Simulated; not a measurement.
## EuCd: parallel and opposed starts

Aim: find out whether EuCd carries moments, and which collinear order costs least.

Program: an electronic-structure code. Level of theory: PBEsol with U = 6 eV on Eu f; plane-wave spin-polarised DFT, collinear, default PAW files, self-consistent single point. Results are calculated unless marked as measured.

## Step 1: Starting point

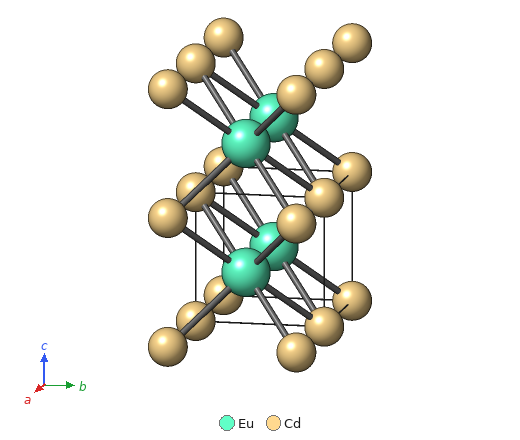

The cell as given, slightly off an axis (europium green, cadmium orange). 2×1×2 cells are drawn. Some periodic images of atoms are drawn too.

## Step 2: Start 1: ferro +

The first start has every moment pointing the same way.

Contents of input.yaml:

```yaml
crystal:
  lattice:
    - [3.91685441, 0.0, 0.0]
    - [0.0, 3.91685441, 0.0]
    - [0.0, 0.0, 3.91685441]
  atoms:
    - { symbol: Eu, position: [0.5, 0.5, 0.5], spin: 7.0 }
    - { symbol: Cd, position: [0.0, 0.0, 0.0] }
magnetization:
  spin_polarized: true
kpoints:
  mp_grid: { grid: [10, 10, 10] }
hamiltonian:
  xc: pbesol
  hubbard:
    sites: [{ species: Eu, l: f, u_eff: 6.0 }]
    projectors: ortho-atomic
scf:
  occupations: { method: fermi_dirac, width: 0.1 }
  lower_state_search: "off"
checkpoint:
  write: ground.run
  compress: false
  write_wavefunctions: false
  write_every: 100000
```

On the command line:

```console
> dft run input.yaml --threads 4 --pin off --max-ram 8192MiB --backend cpu --events-out ev --progress --plain --runs-dir out
```

Numbers of over 12 decimals in the logs are rounded to 6 here.

The log of the run:

```text
Engine: dft, x86_64-unknown-linux-gnu
Pseudopotentials: kind: paw
Pseudopotential: Eu, paw, valence charge 17, recommended cutoff 420 eV (normal), Eu.paw
Pseudopotential: Cd, paw, valence charge 20, recommended cutoff 420 eV (normal), Cd.paw
Functional definition: PBEsol
  exchange = pbesol_x
  correlation = pbesol_c
Crystal: 2 atoms, lattice volume = 60.091 Å³
Basis set: ecut = 420 eV, 1189 PW (Γ)
Bands: 27, of which v1, the nominal top of the filled ones, is band 19 counted from 1 (18 counted from 0)
Symmetry: 48 space group operations
Space group: Pm-3m (ITA 221), of the structure as read, at distance tolerance 3.9e-5 Å
Magnetic group: BNS 221.92 (UNI 1594), of the structure as read, at distance tolerance 3.9e-5 Å
k-points: 56 of 1000
Non-local potential: Eu, projectors of the file, l = 0: 3, l = 1: 2, l = 2: 2, l = 3: 3
Non-local potential: Cd, projectors of the file, l = 0: 3, l = 1: 2, l = 2: 2, l = 3: 1
PAW form: soft (Blöchl's): semilocal exchange-correlation on the pseudo side does not see the compensation charge
PAW frozen core: Eu, regenerated for the run's functional, and the local potential with it (the file was generated under x = pbe(κ = 0.804, μ = 0.219515), c = pbe(β = 0.066725))
PAW frozen core: Cd, regenerated for the run's functional, and the local potential with it (the file was generated under x = pbe(κ = 0.804, μ = 0.219515), c = pbe(β = 0.066725))
PAW one-centre angular grid: Eu, 590 points (default); XC on 64 Gauss nodes
PAW one-centre angular grid: Cd, 590 points (default); XC on 64 Gauss nodes
Initial density: superposition of atomic densities (chi_scale 0.1, normalization cell)
Starting moments: Σ|m| = 7 μB on 1 of 2 sites
Initial wavefunctions: pseudopotential atomic-orbital guess
Functional: x = pbesol(κ = 0.804, μ = 0.123457), c = pbesol(β = 0.046)
SCF iter   1: F=—  HF=-16847.648923 eV  |F-HF|=—  |Δ(HF+E_count)|=         —  Δρ=2.68e-1 (↑2.68e-1 ↓1.99e-1)  dr2=4.25e0  dr2_m=2.99e1  M=7.983 μB ∫|m|=7.991 μB  β_m=1.00  ethr=3.10e-3  ⟨swp⟩=5.2  Hψ=10681  notcnv=0
preconditioner: auto → Kerker (q_TF=auto, 2.516 Å⁻¹)  [metal: Δε(μ)=0.007 eV  Ē_g=11.833 eV  σ=0.100 eV  W_gap=0.02  n_scr=18 (ndim 8)  ℏωp=24.9 eV  f_vac=0.000  D(μ)=2.37/eV (n_scr^D=18)]
spin=Collinear: Kerker preconditioning applied to the charge; magnetization (m = ρ↑ − ρ↓) channel mixes plain (no charge-response kernel on spin).
SCF iter   2: F=—  HF=-16839.474620 eV  |F-HF|=—  |Δ(HF+E_count)|=    8.17e0  Δρ=5.03e-2 (↑5.03e-2 ↓2.20e-2)  dr2=1.15e0  dr2_m=6.29e-1  M=7.642 μB ∫|m|=7.653 μB  β_m=1.00  ethr=3.10e-3  ⟨swp⟩=3.3  Hψ=7928  notcnv=0  defer=64
SCF iter   3: F=—  HF=-16843.178503 eV  |F-HF|=—  |Δ(HF+E_count)|=    3.70e0  Δρ=1.13e-2 (↑1.13e-2 ↓6.41e-3)  dr2=2.48e-1  dr2_m=1.01e-2  M=7.404 μB ∫|m|=7.415 μB  β_m=1.00  ethr=3.10e-3  ⟨swp⟩=3.3  Hψ=7561  notcnv=0  defer=154
SCF iter   4: F=—  HF=-16846.539099 eV  |F-HF|=—  |Δ(HF+E_count)|=    3.36e0  Δρ=6.52e-3 (↑6.52e-3 ↓5.80e-3)  dr2=3.31e-2  dr2_m=1.24e-2  M=7.280 μB ∫|m|=7.287 μB  β_m=0.30  ethr=6.70e-4  ⟨swp⟩=3.7  Hψ=6966  notcnv=0  defer=188
SCF iter   5: F=—  HF=-16847.712603 eV  |F-HF|=—  |Δ(HF+E_count)|=    1.17e0  Δρ=4.26e-3 (↑3.05e-3 ↓4.26e-3)  dr2=3.63e-3  dr2_m=6.50e-3  M=7.256 μB ∫|m|=7.263 μB  β_m=0.30  ethr=8.96e-5  ⟨swp⟩=2.4  Hψ=6509  notcnv=0  defer=217
SCF iter   6: F=—  HF=-16848.290255 eV  |F-HF|=—  |Δ(HF+E_count)|=   5.78e-1  Δρ=4.22e-3 (↑4.10e-3 ↓4.22e-3)  dr2=9.37e-4  dr2_m=9.12e-3  M=7.236 μB ∫|m|=7.243 μB  β_m=0.30  ethr=9.82e-6  ⟨swp⟩=2.6  Hψ=5498  notcnv=0  defer=217
SCF iter   7: F=—  HF=-16848.635588 eV  |F-HF|=—  |Δ(HF+E_count)|=   3.45e-1  Δρ=5.84e-3 (↑5.84e-3 ↓3.46e-3)  dr2=3.33e-3  dr2_m=1.17e-2  M=7.219 μB ∫|m|=7.225 μB  β_m=0.30  ethr=2.53e-6  ⟨swp⟩=3.6  Hψ=7478  notcnv=0  defer=228
SCF iter   8: F=—  HF=-16848.784043 eV  |F-HF|=—  |Δ(HF+E_count)|=   1.48e-1  Δρ=3.47e-3 (↑2.11e-3 ↓3.47e-3)  dr2=3.73e-3  dr2_m=3.34e-3  M=7.219 μB ∫|m|=7.225 μB  β_m=1.00  ethr=2.53e-6  ⟨swp⟩=3.0  Hψ=6664  notcnv=0  defer=228
SCF iter   9: F=—  HF=-16848.861859 eV  |F-HF|=—  |Δ(HF+E_count)|=   7.78e-2  Δρ=6.92e-4 (↑5.11e-4 ↓6.92e-4)  dr2=1.14e-4  dr2_m=1.62e-4  M=7.199 μB ∫|m|=7.204 μB  β_m=1.00  ethr=2.53e-6  ⟨swp⟩=2.4  Hψ=5146  notcnv=0  defer=228
SCF iter  10: F=—  HF=-16848.890681 eV  |F-HF|=—  |Δ(HF+E_count)|=   2.88e-2  Δρ=6.27e-4 (↑6.27e-4 ↓2.42e-4)  dr2=1.01e-4  dr2_m=1.01e-4  M=7.191 μB ∫|m|=7.197 μB  β_m=0.30  ethr=3.09e-7  ⟨swp⟩=2.9  Hψ=5617  notcnv=0  defer=228
SCF iter  11: F=—  HF=-16848.903945 eV  |F-HF|=—  |Δ(HF+E_count)|=   1.33e-2  Δρ=3.42e-4 (↑2.12e-4 ↓3.42e-4)  dr2=1.64e-5  dr2_m=3.98e-5  M=7.191 μB ∫|m|=7.197 μB  β_m=0.30  ethr=2.73e-7  ⟨swp⟩=2.2  Hψ=4508  notcnv=0  defer=225
Mixer restart at iter 11: flushing history
spin-set hold released at iteration 11 (settled: charge residual and site-moment steps within their bounds): the magnetisation degrees of freedom join the quasi-Newton model from the next iteration; the mixer history was flushed
SCF iter  12: F=—  HF=-16848.910565 eV  |F-HF|=—  |Δ(HF+E_count)|=   6.62e-3  Δρ=3.52e-4 (↑2.16e-4 ↓3.52e-4)  dr2=1.61e-5  dr2_m=4.26e-5  M=7.190 μB ∫|m|=7.196 μB  β_m=0.65  ethr=4.44e-8  ⟨swp⟩=3.0  Hψ=5206  notcnv=0  defer=223
SCF iter  13: F=—  HF=-16848.917295 eV  |F-HF|=—  |Δ(HF+E_count)|=   6.73e-3  Δρ=3.01e-4 (↑3.01e-4 ↓1.40e-4)  dr2=1.10e-5  dr2_m=2.67e-5  M=7.187 μB ∫|m|=7.192 μB  β_m=0.72  ethr=4.35e-8  ⟨swp⟩=3.1  Hψ=6303  notcnv=0  defer=224
SCF iter  14: F=—  HF=-16848.917297 eV  |F-HF|=—  |Δ(HF+E_count)|=   1.99e-6  Δρ=6.01e-5 (↑3.43e-5 ↓6.01e-5)  dr2=3.11e-6  dr2_m=5.12e-7  M=7.187 μB ∫|m|=7.193 μB  β_m=0.69  ethr=2.98e-8  ⟨swp⟩=2.0  Hψ=4332  notcnv=0  defer=224
SCF iter  15: F=—  HF=-16848.917296 eV  |F-HF|=—  |Δ(HF+E_count)|=   7.85e-7  Δρ=2.35e-5 (↑2.35e-5 ↓2.03e-5)  dr2=1.06e-8  dr2_m=2.62e-7  M=7.187 μB ∫|m|=7.192 μB  β_m=0.83  ethr=2.70e-10  ⟨swp⟩=7.2  Hψ=14941  notcnv=0
SCF iter  16: F=-16848.917297 eV  HF=-16848.917297 eV  |F-HF|=4.05e-8  |Δ(HF+E_count)|=   3.55e-7  Δρ=7.12e-6 (↑6.58e-6 ↓7.12e-6)  dr2=1.78e-9  dr2_m=2.56e-8  M=7.187 μB ∫|m|=7.192 μB  ethr=2.85e-11  ⟨swp⟩=3.7  Hψ=7570  notcnv=0
SCF 1 converged in 16 iterations: F = -16848.917297 eV  dr2 = 1.78e-9
  greatest PAW one-centre occupation: 1.001 electrons in one spin orbital (limit 2), on the Eu atom at site 0 (counted from 0), in its partial waves of l = 0
SCF converged after 16 iterations
Magnetization: 7.1867 μB (22.0933 up, 14.9067 down)
Absolute magnetization: 7.1932 μB (∫|ρ↑−ρ↓|, with the PAW one-centre terms)
Spin contamination: 0.0143 ħ² per cell (⟨S²⟩ above its minimum at these occupations)
Per-site moments (μB) at R_I (Å): [(6.972556, 1.399239), (0.025003, 1.399239)]
Free energy (F): -16848.917297 eV
Harris-Foulkes:  -16848.917297 eV  (|F-HF|=4.05e-8)
Internal energy: -16848.874876 eV  (E = F + TS)
E sigma→0 (E₀):  -16848.896087 eV
Entropy (-TS):   -0.042421 eV (-21.210 meV/atom)
Fermi energy:    11.309547 eV
--- Per-component energies (eV) ---
  E_band       = -465.341516
  E_kinetic    = 854.097391
  E_local      = -5317.647697  (includes V_loc(G=0)·N_el)
  E_nonlocal   = 519.165306
  E_hartree    = 2344.247548
  E_xc         = -349.995469
  E_vxc        = -421.625717  (∫ρ·V_xc dr)
  E_hubbard    = 0.144769  (on-site DFT+U / exact-exchange correction)
  E_vhub       = -20.589203  (the Hubbard potential's part of the band-sum identity)
  E_paw        = -10304.010126  (= ΣΔE_a)
  E_vpaw       = -767.235806  (= ΣTr[D̂ρ^β])
  E_aug_tail   = 0.000012  (compensation charges beyond the density's cutoff)
  E_ewald      = -4595.805402
  E_core_change = 0.928791  (= ΣΔE_core)
  E_smearing   = -0.042421  (= −TS)
  E_closure    = 0.000000  (closes the sum)
  Σ components = -16848.917297   (vs F -16848.917297, Δ=0.00e0)
Occupation matrices written to <dir>
```

Run time: 3.1 s. Hardware: 4 threads of Intel Xeon 6975P-C (Granite Rapids), shared host; peak memory 0.52 GiB; 8.8 s of CPU time.

Site moment by atom:

| atom | site moment (μB) |
| --- | --- |
| Eu1 | 6.97 |
| Cd2 | 0.03 |

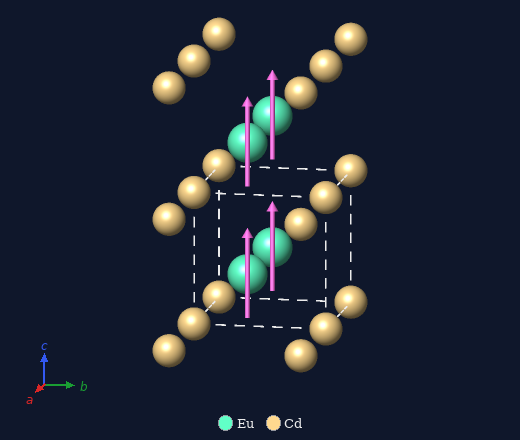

Site moment as arrows, the longest 6.97 μB. Up and down stand for the sign. Arrows give size and sign along the axis of quantisation, drawn up and down the page. 2×1×2 cells are drawn. Some periodic images of atoms are drawn too.

The run ends ferromagnetic, with moments up to 6.97 μB.

## Step 3: Run 2 (antiferro q=(1/2,1/2,1/2) +−)

Wavevectors q are in fractions of the reciprocal vectors of the first cell as typed.

Opposed moments come next; the k mesh has the same density, so that energies compare.

This order needs a doubled cell of 4 atoms.

input.yaml, the sections that differ from step 2:

```yaml
crystal:
  lattice:
    - [7.83370882, 0.0, 0.0]
    - [3.91685441, 3.91685441, 0.0]
    - [3.91685441, 0.0, 3.91685441]
  atoms:
    - { symbol: Eu, position: [0.75, 0.5, 0.5], spin: 7.0 }
    - { symbol: Eu, position: [0.25, 0.5, 0.5], spin: -7.0 }
    - { symbol: Cd, position: [0.0, 0.0, 0.0] }
    - { symbol: Cd, position: [0.5, 0.0, 0.0] }
kpoints:
  mp_grid: { grid: [5, 10, 10] }
# magnetization, hamiltonian, scf, checkpoint: as in step 2
```

The log of the run:

```text
[...]
Crystal: 4 atoms, lattice volume = 120.183 Å³
Basis set: ecut = 420 eV, 2397 PW (Γ)
Bands: 53, of which v1, the nominal top of the filled ones, is band 37 counted from 1 (36 counted from 0)
Symmetry: 48 space group operations
[...]
k-points: 28 of 500
[...]
Starting moments: Σ|m| = 14 μB on 2 of 4 sites
Starting magnetic order: antiferromagnet; a translation exchanges its spin sublattices: spin-degenerate at every k-point
[...]
SCF iter   1: F=—  HF=-33695.352230 eV  |F-HF|=—  |Δ(HF+E_count)|=         —  Δρ=2.37e-1 (↑2.37e-1 ↓2.37e-1)  dr2=8.15e0  dr2_m=5.99e1  M=0.000 μB ∫|m|=14.810 μB  β_m=1.00  ethr=3.10e-3  ⟨swp⟩=5.2  Hψ=4844  notcnv=0  defer=30
[...]
SCF iter   5: F=—  HF=-33695.116611 eV  |F-HF|=—  |Δ(HF+E_count)|=    3.40e0  Δρ=3.95e-3 (↑3.95e-3 ↓3.95e-3)  dr2=8.95e-3  dr2_m=1.42e-2  M=0.000 μB ∫|m|=14.230 μB  β_m=0.30  ethr=7.13e-5  ⟨swp⟩=2.5  Hψ=2692  notcnv=0  defer=146
[...]
spin-set hold released at iteration 5 (site moments contracting): the magnetisation degrees of freedom join the quasi-Newton model from the next iteration; the mixer history was flushed
SCF iter   6: F=—  HF=-33696.510283 eV  |F-HF|=—  |Δ(HF+E_count)|=    1.39e0  Δρ=4.65e-3 (↑4.65e-3 ↓4.65e-3)  dr2=3.04e-3  dr2_m=2.24e-2  M=0.000 μB ∫|m|=14.214 μB  β_m=0.60  ethr=1.21e-5  ⟨swp⟩=2.6  Hψ=2523  notcnv=0  defer=146
[...]
SCF iter  13: F=-33697.828026 eV  HF=-33697.828026 eV  |F-HF|=8.64e-9  |Δ(HF+E_count)|=   2.89e-8  Δρ=2.20e-6 (↑2.20e-6 ↓2.20e-6)  dr2=2.28e-8  dr2_m=9.66e-10  M=0.000 μB ∫|m|=14.201 μB  ethr=1.35e-10  ⟨swp⟩=17.4  Hψ=7221  notcnv=0
SCF 1 converged in 13 iterations: F = -33697.828026 eV  dr2 = 2.28e-8
[...]
SCF converged after 13 iterations
Magnetization: 0.0000 μB (37.0000 up, 37.0000 down)
Absolute magnetization: 14.2022 μB (∫|ρ↑−ρ↓|, with the PAW one-centre terms)
[...]
Per-site moments (μB) at R_I (Å): [(6.963689, 1.399239), (-6.963689, 1.399239), (-1.5834025505035977e-15, 1.399239), (1.6051245599492734e-15, 1.399239)]
Free energy (F): -33697.828026 eV
[...]
Internal energy: -33697.755791 eV  (E = F + TS)
E sigma→0 (E₀):  -33697.791909 eV
Entropy (-TS):   -0.072235 eV (-18.059 meV/atom)
Fermi energy:    11.291229 eV
[...]
Occupation matrices written to <dir>
```

Wall time 2.2 s (4 threads); peak memory 0.75 GiB.

Site moment by atom:

| atom | site moment (μB) |
| --- | --- |
| Eu1 | 6.96 |
| Eu2 | -6.96 |
| Cd3 | 0.00 |
| Cd4 | 0.00 |

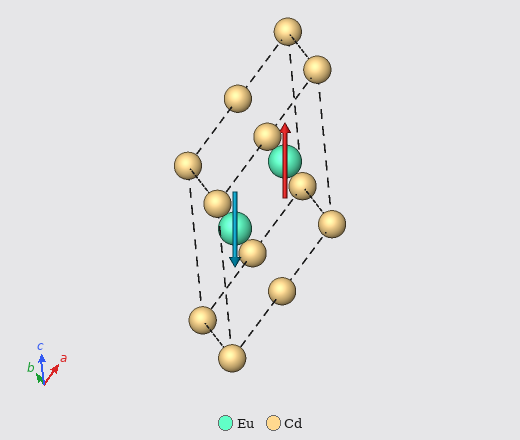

Site moment as arrows, the longest 6.96 μB. Up and down stand for the sign. Arrows give size and sign along the axis of quantisation, drawn up and down the page. The two directions have two colours. Some periodic images of atoms are drawn too.

The run ends antiferromagnetic, with moments up to 6.96 μB, 1.64 meV an atom above the first run in free energy.

(Continued in part 2 of 2.)

[Logs and program files are shortened in this print: banners, set-up blocks, solver, clock and traceback lines can be left out without a mark of their own.]

[Logs are printed without paths, hosts, clocks, repeated set-up lines and the standing remarks that a program may print on its own settings, such as how far it seeks lower states.]

[Hosts, paths, dates, database ids (printed as entryN), source tags and the programs' standing remarks are cut or masked in the printed files.]

[Where a cell is said to come from a database of computed structures, the database is the Materials Project.]
